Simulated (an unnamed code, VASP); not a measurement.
**MgO: VASP beside the unnamed code**

Wanted: the spread between two codes on one cell, functional and k mesh.

Calculated with the unnamed code; plane waves, with VASP 6.6.1 beside it; band structure at r2SCAN, band structure at LDA and single point at LDA.

### 1. Set-up

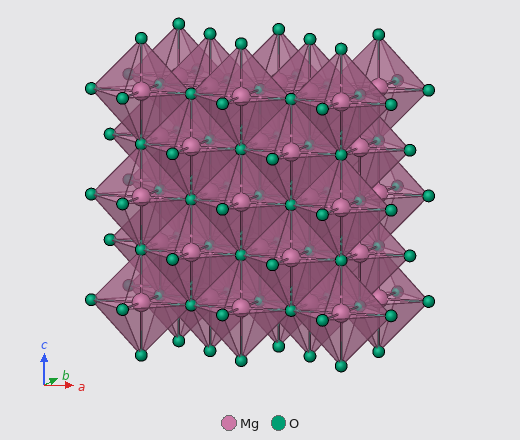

The starting structure, seen slightly off an axis (magnesium pink, oxygen teal). 2×1×2 cells are drawn. This picture shows the conventional cell, with its axes. Some periodic images of atoms are drawn too.

### 2. The unnamed code: band structure, r2SCAN

The unnamed code runs on its default PAW (the set named soft_2) files.

The same path points are solved in both programs, so levels can be compared one by one.

input.yaml reads:

```yaml
crystal:
  lattice:
    - [0.0, 2.1064, 2.1064]
    - [2.1064, 0.0, 2.1064]
    - [2.1064, 2.1064, 0.0]
  atoms:
    - { symbol: Mg, position: [0.0, 0.0, 0.0] }
    - { symbol: O, position: [0.5, 0.5, 0.5] }
hamiltonian:
  xc: r2scan
  pseudopotentials: { kind: paw }
kpoints:
  mp_grid: { grid: [8, 8, 8] }
  band_path:
    path:
      - [0.0, 0.0, 0.0]
      - [0.16667, 0.0, 0.16667]
      - [0.33333, 0.0, 0.33333]
      - [0.5, 0.0, 0.5]
      - [0.5, 0.08333, 0.58333]
      - [0.5, 0.19444, 0.69444]
      - [0.5, 0.25, 0.75]
      - [0.45833, 0.29167, 0.75]
      - [0.40278, 0.34722, 0.75]
      - [0.375, 0.375, 0.75]
      - [0.20833, 0.20833, 0.41667]
      - [0.08333, 0.08333, 0.16667]
      - [0.0, 0.0, 0.0]
      - [0.22222, 0.22222, 0.22222]
      - [0.38889, 0.38889, 0.38889]
      - [0.51389, 0.47222, 0.51389]
      - [0.55556, 0.38889, 0.55556]
      - [0.61111, 0.27778, 0.61111]
      - [0.61111, 0.25, 0.63889]
      - [0.56944, 0.25, 0.68056]
      - [0.51389, 0.25, 0.73611]
      - [0.5, 0.27778, 0.72222]
      - [0.5, 0.38889, 0.61111]
      - [0.5, 0.47222, 0.52778]
      - [0.48611, 0.48611, 0.52778]
      - [0.43056, 0.43056, 0.63889]
      - [0.38889, 0.38889, 0.72222]
      - [0.59722, 0.19444, 0.59722]
      - [0.55556, 0.11111, 0.55556]
      - [0.5, 0.0, 0.5]
    npoints: 1
scf:
  occupations: { method: gaussian, width: 0.03 }
  n_extra_bands: 7
output:
  forces: true
  stress: true
  eigenvalues: true
```

Run with:

```
$ dft run input.yaml --threads 2 --pin off --max-ram 4608MiB --backend cpu --events-out ev --progress --plain --runs-dir out
```

Numbers of over 12 decimals in the logs are rounded to 6 here.

What it wrote:

```text
scf.n_extra_bands = 7 over 8 filled bands (N_el = 16.0): the run solves 15 bands
Engine: dft, aarch64-unknown-linux-gnu
Pseudopotentials: kind: paw
Pseudopotential: Mg, paw, valence charge 10, recommended cutoff 500 eV (meta_gga), Mg.paw
Pseudopotential: O, paw, valence charge 6, recommended cutoff 500 eV (meta_gga), O.paw
Functional definition: r2SCAN
  parameter k0 = 0.174
  parameter k1 = 0.065
  parameter a1 = 4.9479
  exchange = r2scan_x(k0 = k0, k1 = k1, a1 = a1)
  correlation = r2scan_c
Crystal: 2 atoms, lattice volume = 18.692 Å³
Basis set: ecut = 500 eV, 459 PW (Γ), exchange–correlation on 96×96×96 points (64 copies of the dense FFT grid, shifted against one another)
Bands: 15, of which v1, the nominal top of the filled ones, is band 8 counted from 1 (7 counted from 0)
Symmetry: 48 space group operations
Space group: Fm-3m (ITA 225), of the structure as read, at distance tolerance 2.7e-5 Å
k-points: 29 of 512
Non-local potential: Mg, projectors of the file, l = 0: 3, l = 1: 2, l = 2: 1
Non-local potential: O, projectors of the file, l = 0: 2, l = 1: 2, l = 2: 1
PAW form: soft (Blöchl's): semilocal exchange-correlation on the pseudo side does not see the compensation charge
PAW frozen core: Mg, regenerated for the run's functional (the file was generated under x = pbe(κ = 0.804, μ = 0.219515), c = pbe(β = 0.066725))
PAW frozen core: O, regenerated for the run's functional (the file was generated under x = pbe(κ = 0.804, μ = 0.219515), c = pbe(β = 0.066725))
PAW one-centre angular grid: Mg, 302 points (default); XC on 224 Gauss nodes
PAW one-centre angular grid: O, 302 points (default); XC on 160 Gauss nodes
Initial density: superposition of atomic densities (neutral atoms: chi_scale 0, normalization atom), corrected by the library's trained network
Initial wavefunctions: pseudopotential atomic-orbital guess
Functional: x = r2scan, c = r2scan; τ floored in thin density (d = 2e-4 eV/Å³)
SCF iter   1: F=—  HF=-2498.251026 eV  |F-HF|=—  |Δ(HF+E_count)|=         —  Δρ=9.90e-3  dr2=1.08e-2  dr2_τ=7.08e-2  ethr=1.77e-3  ⟨swp⟩=5.9  Hψ=2401  notcnv=0  defer=4
preconditioner: auto → none  [insulator: Δε(μ)=5.545 eV  Ē_g=24.262 eV  σ=0.030 eV  W_gap=1.00  n_scr=8 (ndim 8)  ℏωp=24.3 eV  f_vac=0.000  D(μ)=0.00/eV (n_scr^D=0)  ε∞_Penn≈2.0]
SCF iter   2: F=—  HF=-2498.334590 eV  |F-HF|=—  |Δ(HF+E_count)|=   8.36e-2  Δρ=4.80e-3  dr2=1.61e-3  dr2_τ=2.63e-4  ethr=6.75e-5  ⟨swp⟩=2.9  Hψ=1095  notcnv=0  defer=58
SCF iter   3: F=—  HF=-2498.334658 eV  |F-HF|=—  |Δ(HF+E_count)|=   6.72e-5  Δρ=1.02e-3  dr2=1.26e-4  dr2_τ=1.87e-5  ethr=1.00e-5  ⟨swp⟩=2.9  Hψ=631  notcnv=0  defer=58
SCF iter   4: F=—  HF=-2498.334649 eV  |F-HF|=—  |Δ(HF+E_count)|=   9.03e-6  Δρ=3.86e-4  dr2=1.88e-5  dr2_τ=2.64e-6  ethr=7.85e-7  ⟨swp⟩=2.1  Hψ=452  notcnv=0  defer=58
SCF iter   5: F=—  HF=-2498.334646 eV  |F-HF|=—  |Δ(HF+E_count)|=   2.38e-6  Δρ=2.95e-5  dr2=6.13e-8  dr2_τ=2.32e-8  ethr=1.17e-7  ⟨swp⟩=2.0  Hψ=470  notcnv=0  defer=58
SCF iter   6: F=-2498.334646 eV  HF=-2498.334646 eV  |F-HF|=2.27e-10  |Δ(HF+E_count)|=   1.14e-7  Δρ=9.02e-6  dr2=3.17e-9  dr2_τ=1.11e-9  ethr=3.83e-10  ⟨swp⟩=6.8  Hψ=1830  notcnv=0
SCF 1 converged in 6 iterations: F = -2498.334646 eV  dr2 = 3.17e-9
  greatest PAW one-centre occupation: 1.000 electrons in one spin orbital (limit 2), on the Mg atom at site 0 (counted from 0), in its partial waves of l = 0
NSCF: frozen V_eff on 30 k-points
SCF converged after 6 iterations
Free energy (F): -2498.334646 eV
Harris-Foulkes:  -2498.334646 eV  (|F-HF|=2.27e-10)
Internal energy: -2498.334646 eV  (E = F + TS)
E sigma→0 (E₀):  -2498.334646 eV
Fermi energy:    10.523828 eV
--- Per-component energies (eV) ---
  E_band       = -312.487593
  E_kinetic    = 256.568111
  E_local      = -1605.334243  (includes V_loc(G=0)·N_el)
  E_nonlocal   = 142.527001
  E_hartree    = 556.332481
  E_xc         = -103.234876
  E_vxc        = -148.995531  (∫ρ·V_xc dr)
  E_paw        = -455.995217  (= ΣΔE_a)
  E_vpaw       = -79.558500  (= ΣTr[D̂ρ^β])
  E_aug_tail   = 0.001066  (compensation charges beyond the density's cutoff)
  E_vtau       = 9.640490  (kinetic-family band-sum trace: ∫τ·v_τ [+ j·A + Jᵃ·Aᵃ] dr)
  E_ewald      = -1289.140820
  E_core_change = -0.058149  (= ΣΔE_core)
  E_smearing   = -0.000000  (= −TS)
  E_closure    = 0.000000  (closes the sum)
  Σ components = -2498.334646   (vs F -2498.334646, Δ=0.00e0)
--- Forces (eV/Å), atoms counted from 1 ---
  atom   1  Mg    -0.00000000     0.00000000    -0.00000000
  atom   2  O      0.00000000    -0.00000000     0.00000000
  max |Σ_I F_I| component: 1.82e-29 eV/Å
--- Stress (GPa, compression-positive) ---
       -0.980012       0.000000      -0.000000
        0.000000      -0.980012      -0.000000
       -0.000000      -0.000000      -0.980012
  P = ⅓ Tr σ = -0.9800 GPa (-9.800 kbar)
--- Band table (eV; the first three rows and the last of 29) ---
  k-point 0: bands = [... 4 lower, -10.4884, 7.7119, 7.7119, 7.7119, 13.3356, 24.5334, 24.5334, 24.5334, ... 3 higher]
  k-point 1: bands = [... 4 lower, -10.3223, 6.7891, 7.6061, 7.6061, 14.2338, 22.8705, 24.9126, 24.9126, ... 3 higher]
  k-point 2: bands = [... 4 lower, -9.8943, 5.0840, 7.3617, 7.3617, 15.7130, 21.3484, 25.4732, 25.4732, ... 3 higher]
  k-point 28: bands = [... 4 lower, -8.9300, 4.7685, 4.7685, 5.9420, 20.4114, 20.4114, 21.1095, 24.3981, ... 3 higher]
```

Wall time 2.2 s (2 threads of Arm Neoverse N1, shared host); peak memory 0.3 GiB.

The column dr2 measures how far the density is from self-consistency, as an energy; F and HF (Harris–Foulkes) agree once it is small.

### 3. VASP: band structure, r2SCAN

The same cell, functional, mesh and smearing now go to VASP, with its own data sets and cutoff.

Lines of VASP's logs that name or quote its potential files are left out.

INCAR reads:

```
SYSTEM = MgO
PREC = Accurate
ENCUT = 460
EDIFF = 1E-06
NELM = 100
ISMEAR = 0
SIGMA = 0.03
LREAL = .FALSE.
ALGO = Normal
METAGGA = R2SCAN
LASPH = .TRUE.
NBANDS = 16
LORBIT = 11
LWAVE = .FALSE.
LCHARG = .FALSE.
KPAR = 4
```

POSCAR reads:

```
MgO
1.0
    0.0000000000      2.1064000000      2.1064000000
    2.1064000000      0.0000000000      2.1064000000
    2.1064000000      2.1064000000      0.0000000000
Mg O
1 1
Direct
    0.0000000000      0.0000000000      0.0000000000
    0.5000000000      0.5000000000      0.5000000000
```

KPOINTS reads:

```
Automatic mesh
0
Gamma
8 8 8
0 0 0
```

KPOINTS_OPT reads:

```
Line mode
10
Line-mode
Reciprocal
  0.00000000   0.00000000   0.00000000 GAMMA
  0.50000000   0.00000000   0.50000000 X

  0.50000000   0.00000000   0.50000000 X
  0.50000000   0.25000000   0.75000000 W

  0.50000000   0.25000000   0.75000000 W
  0.37500000   0.37500000   0.75000000 K

  0.37500000   0.37500000   0.75000000 K
  0.00000000   0.00000000   0.00000000 GAMMA

  0.00000000   0.00000000   0.00000000 GAMMA
  0.50000000   0.50000000   0.50000000 L

  0.50000000   0.50000000   0.50000000 L
  0.62500000   0.25000000   0.62500000 U

  0.62500000   0.25000000   0.62500000 U
  0.50000000   0.25000000   0.75000000 W

  0.50000000   0.25000000   0.75000000 W
  0.50000000   0.50000000   0.50000000 L

  0.50000000   0.50000000   0.50000000 L
  0.37500000   0.37500000   0.75000000 K

  0.62500000   0.25000000   0.62500000 U
  0.50000000   0.00000000   0.50000000 X
```

PAW data sets: Mg and O (PBE family, release 64).

Run with:

```
$ mpirun -np 4 vasp_std
```

What it wrote:

```text
[banner, memory and clock lines left out]
running    4 mpi-ranks, on    1 nodes
 distrk:  each k-point on    1 cores,    4 groups
 distr:  one band on    1 cores,    1 groups

 POSCAR found type information on POSCAR MgO
 POSCAR found :  2 types and       2 ions
|                                                                             |
|               ----> ADVICE to this user running VASP <----                  |
|                                                                             |
|     You enforced a specific xc type in the INCAR file but a different       |
|     [... a line on the potential file left out ...]
|     I HOPE YOU KNOW WHAT YOU ARE DOING!                                     |
|                                                                             |

 LDA part: xc-table for (None), standard interpolation
 POSCAR, INCAR and KPOINTS ok, starting setup
 FFT: planning ... GRIDC
 FFT: planning ... GRID_SOFT
 FFT: planning ... GRID
 WAVECAR not read
 entering main loop
       N       E                     dE             d eps       ncg     rms          rms(c)
DAV:   1     0.931905087446E+01    0.93191E+01   -0.41447E+03  1048   0.410E+02
DAV:   2    -0.192926335240E+02   -0.28612E+02   -0.27534E+02  1280   0.115E+02
DAV:   3    -0.198471597019E+02   -0.55453E+00   -0.55430E+00  1088   0.126E+01
DAV:   4    -0.198483287231E+02   -0.11690E-02   -0.11690E-02  1208   0.680E-01
DAV:   5    -0.198483324901E+02   -0.37670E-05   -0.37670E-05  1120   0.359E-02    0.680E+00
DAV:   6    -0.160822576946E+02    0.37661E+01   -0.44496E+00  1080   0.868E+00    0.189E+00
DAV:   7    -0.161567805104E+02   -0.74523E-01   -0.22540E-01   984   0.280E+00    0.149E+00
DAV:   8    -0.161721144871E+02   -0.15334E-01   -0.98622E-02  1064   0.194E+00    0.825E-01
DAV:   9    -0.161641790353E+02    0.79355E-02   -0.23774E-02  1000   0.750E-01    0.178E-01
DAV:  10    -0.161639057122E+02    0.27332E-03   -0.10866E-03  1128   0.199E-01    0.203E-02
DAV:  11    -0.161639233119E+02   -0.17600E-04   -0.92401E-05  1080   0.448E-02    0.983E-03
DAV:  12    -0.161639275639E+02   -0.42521E-05   -0.30562E-06  1016   0.924E-03    0.645E-03
DAV:  13    -0.161639268133E+02    0.75067E-06   -0.10417E-06   544   0.564E-03
   1 F= -.16163927E+02 E0= -.16163927E+02  d E =-.114854E-49
 Start KPOINTS_OPT (optional k-point list driver)
k-point batch [1-29\100]
       N       E                     dE             ncg
DAV:   1     0.602629601229E+02   -0.89452E+04     1064
DAV:   2    -0.683882328764E+03   -0.74415E+03     1248
DAV:   3    -0.696109622398E+03   -0.12227E+02     1248
DAV:   4    -0.696138154199E+03   -0.28532E-01     1200
DAV:   5    -0.696138256792E+03   -0.10259E-03     1184
DAV:   6    -0.696138257227E+03   -0.43461E-06     1088
[...]
k-point batch [88-100\100]
       N       E                     dE             ncg
DAV:   1     0.550349371074E+04   -0.48909E+04      480
DAV:   2     0.517701545354E+04   -0.32648E+03      592
DAV:   3     0.517220967605E+04   -0.48058E+01      552
DAV:   4     0.517219914791E+04   -0.10528E-01      520
DAV:   5     0.517219911089E+04   -0.37017E-04      544
DAV:   6     0.517219911074E+04   -0.14923E-06      512
```

OUTCAR, selected parts (step 3):

```text
ion  position               nearest neighbor table
   1  0.000  0.000  0.000-   2 2.11   2 2.11   2 2.11   2 2.11   2 2.11   2 2.11
   2  0.500  0.500  0.500-   1 2.11   1 2.11   1 2.11   1 2.11   1 2.11   1 2.11

  LATTYP: Found a face centered cubic cell.
 ALAT       =     4.2128000000

 Subroutine GETGRP returns: Found 48 space group operations
 (whereof 48 operations were pure point group operations)

The static configuration has the point symmetry O_h .

 Found     29 irreducible k-points:

   k-points           NKPTS =     29   k-points in BZ     NKDIM =     29   number of bands    NBANDS=     16

   dimension x,y,z NGX =    24 NGY =   24 NGZ =   24
   dimension x,y,z NGXF=    48 NGYF=   48 NGZF=   48

   ENCUT  =  460.0 eV  33.81 Ry    5.81 a.u.   5.21  5.21  5.21*2*pi/ulx,y,z

   NELECT =       8.0000    total number of electrons

 k-points in reciprocal lattice and weights: Automatic mesh
   0.00000000  0.00000000  0.00000000       0.002
   0.12500000  0.00000000  0.00000000       0.016
   0.25000000  0.00000000  0.00000000       0.016
   0.37500000  0.00000000  0.00000000       0.016
   0.50000000  0.00000000  0.00000000       0.008
   0.12500000  0.12500000  0.00000000       0.012
   0.25000000  0.12500000  0.00000000       0.047
   0.37500000  0.12500000  0.00000000       0.047
   0.50000000  0.12500000  0.00000000       0.047
[...]
-0.37500000  0.50000000  0.12500000       0.023
  -0.25000000  0.50000000  0.25000000       0.012

 average (electrostatic) potential at core
       1 -38.3046       2 -73.2944

 E-fermi :   3.0798

 k-point     1 :       0.0000    0.0000    0.0000
  band No.  band energies     occupation
      1     -15.4227      2.00000
      2       2.7712      2.00000
      3       2.7712      2.00000
      4       2.7712      2.00000
      5       8.3718      0.00000
      6      19.6030      0.00000
      7      19.6030      0.00000
      8      19.6030      0.00000
      9      23.7453      0.00000
    ...

 k-point     2 :       0.1250    0.0000    0.0000
  band No.  band energies     occupation
      1     -15.2629      2.00000
      2       1.8451      2.00000
      3       2.6655      2.00000
      4       2.6655      2.00000
      5       9.2728      0.00000
      6      17.9311      0.00000
      7      19.9810      0.00000
      8      19.9810      0.00000
      9      24.5528      0.00000
    ...

 k-point     3 :       0.2500    0.0000    0.0000
  band No.  band energies     occupation
      1     -14.8487      2.00000
      2       0.1365      2.00000
      3       2.4213      2.00000
      4       2.4213      2.00000
      5      10.7521      0.00000
      6      16.4027      0.00000
      7      20.5161      0.00000
      8      20.5161      0.00000
      9      24.1682      0.00000
    ...

  Total       -0.3274911     -0.3274911     -0.3274911     -0.0000000      0.0000000      0.0000000
  in kB      -28.0709802    -28.0709802    -28.0709802     -0.0000000      0.0000000      0.0000000
  external PRESSURE =     -28.0709802 kB  Pullay stress =       0.0000000 kB

  energy-cutoff  :      460.00
  volume of cell :       18.69
      direct lattice vectors                 reciprocal lattice vectors
     0.000000000  2.106400000  2.106400000    -0.237371819  0.237371819  0.237371819
     2.106400000  0.000000000  2.106400000     0.237371819 -0.237371819  0.237371819
     2.106400000  2.106400000  0.000000000     0.237371819  0.237371819 -0.237371819

 POSITION                                       TOTAL-FORCE (eV/Angst)
 -----------------------------------------------------------------------------------
      0.00000      0.00000      0.00000         0.000000      0.000000      0.000000
      2.10640      2.10640      2.10640         0.000000      0.000000      0.000000
 -----------------------------------------------------------------------------------
    total drift:                               -0.000000     -0.000000      0.000000

  FREE ENERGIE OF THE ION-ELECTRON SYSTEM (eV)
  ---------------------------------------------------
  free  energy   TOTEN  =       -16.1639268133 eV

  energy  without entropy=      -16.1639268133  energy(sigma->0) =      -16.16392681

 total charge
# of ion       s       p       d       tot
------------------------------------------
    1        0.140   0.174   0.073   0.387
    2        1.553   3.589   0.000   5.142
--------------------------------------------------
tot          1.693   3.763   0.073   5.529

[... 3 further parts left out ...]
```

The run ends at a pressure of -2.81 GPa.

### 4. Comparison

Known differences besides the PAW data sets themselves: VASP keeps PBE cores, the unnamed code makes them for the functional; the data sets hold 16 valence electrons in the unnamed code (default PAW (the set named soft_2) files) and 8 in VASP; the cutoff is 500 eV in the unnamed code and 460 eV in VASP. Total energies have different zeros and are not compared.

Compared:

| quantity | unnamed code | VASP | difference |
| --- | --- | --- | --- |
| pressure (GPa) | -0.98 | -2.81 | +1.83 |
| gap over the path points (eV) | 5.624 | 5.601 | +0.023 |

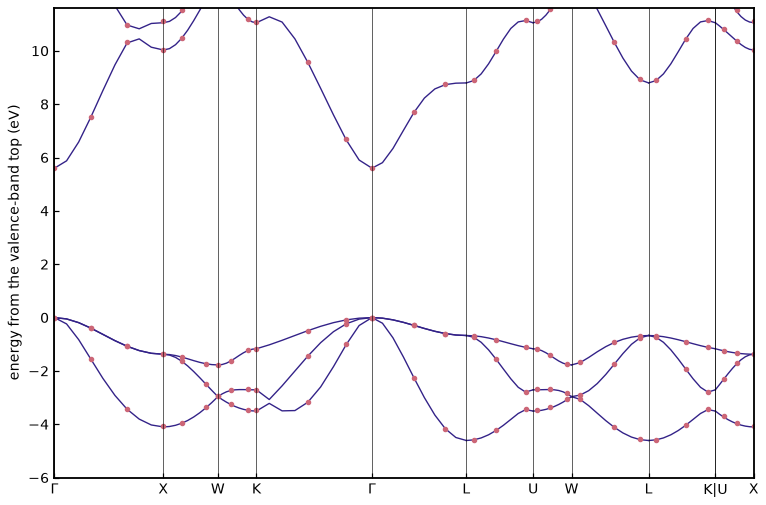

Bands from VASP (lines) and levels from the unnamed code (dots). Dots without a line are higher empty bands that the VASP plot leaves out.

Levels at points of the path, from each program's valence-band top (eV; 3 filled, then empty):

| k (reciprocal lattice) | unnamed code | VASP |
| --- | --- | --- |
| 0.000 0.000 0.000 | 0.00 0.00 0.00 5.62 16.82 | 0.00 0.00 0.00 5.60 16.83 |
| 0.167 0.000 0.167 | -1.55 -0.39 -0.39 7.53 13.71 | -1.55 -0.39 -0.39 7.51 13.71 |
| 0.333 0.000 0.333 | -3.42 -1.07 -1.07 10.32 10.97 | -3.44 -1.07 -1.07 10.29 10.97 |
| 0.500 0.000 0.500 | -4.07 -1.36 -1.36 10.04 11.12 | -4.10 -1.37 -1.37 10.03 11.05 |
| 0.500 0.083 0.583 | -3.94 -1.62 -1.47 10.47 11.54 | -3.96 -1.63 -1.48 10.46 11.48 |
| 0.500 0.194 0.694 | -3.36 -2.47 -1.72 11.93 12.98 | -3.39 -2.49 -1.73 11.92 12.93 |
| 0.500 0.250 0.750 | -2.94 -2.94 -1.77 12.70 12.70 | -2.96 -2.96 -1.77 12.70 12.70 |
| 0.458 0.292 0.750 | -3.23 -2.72 -1.62 12.03 13.20 | -3.26 -2.73 -1.63 12.02 13.19 |
| 0.403 0.347 0.750 | -3.45 -2.69 -1.23 11.20 13.00 | -3.48 -2.70 -1.24 11.18 12.95 |
| 0.375 0.375 0.750 | -3.48 -2.70 -1.16 11.07 12.97 | -3.50 -2.71 -1.17 11.05 12.92 |

Among the levels compared (up to four filled and three empty ones at each point), filled levels agree within 29 meV and empty ones within 62 meV. The unnamed code's pressure holds a Pulay correction of 0.08 GPa; VASP's holds none.

### 5. Further runs

The difference is large enough to ask for its cause, so further runs change the set-up of one program at a time, as the table lists.

| run | difference in pressure (GPa) |
| --- | --- |
| as above | 1.8 |
| cores kept as stored, as VASP does | 1.8 |
| unnamed code's all-electron LAPW method | 1.8 |
| unnamed code's larger PAW set (cutoff 900 eV) | 1.8 |
| norm-conserving potentials (cutoff 1290 eV) | 1.9 |

Wall times of the further runs, in the table's order: the unnamed code 2.2 s, the unnamed code 8.4 s, the unnamed code 4.2 s and the unnamed code 6.5 s, on 2 threads of Arm Neoverse N1, shared host.

(Continued in part 2 of 2.)

[Lines on the potential files, build, host, timing and source positions are cut from VASP's logs without a mark.]

[Logs are printed without paths, hosts, clocks, repeated set-up lines and the standing remarks that a program may print on its own settings, such as how far it seeks lower states.]

[Hosts, paths, dates, database ids (printed as entryN), source tags and the programs' standing remarks are cut or masked in the printed files.]
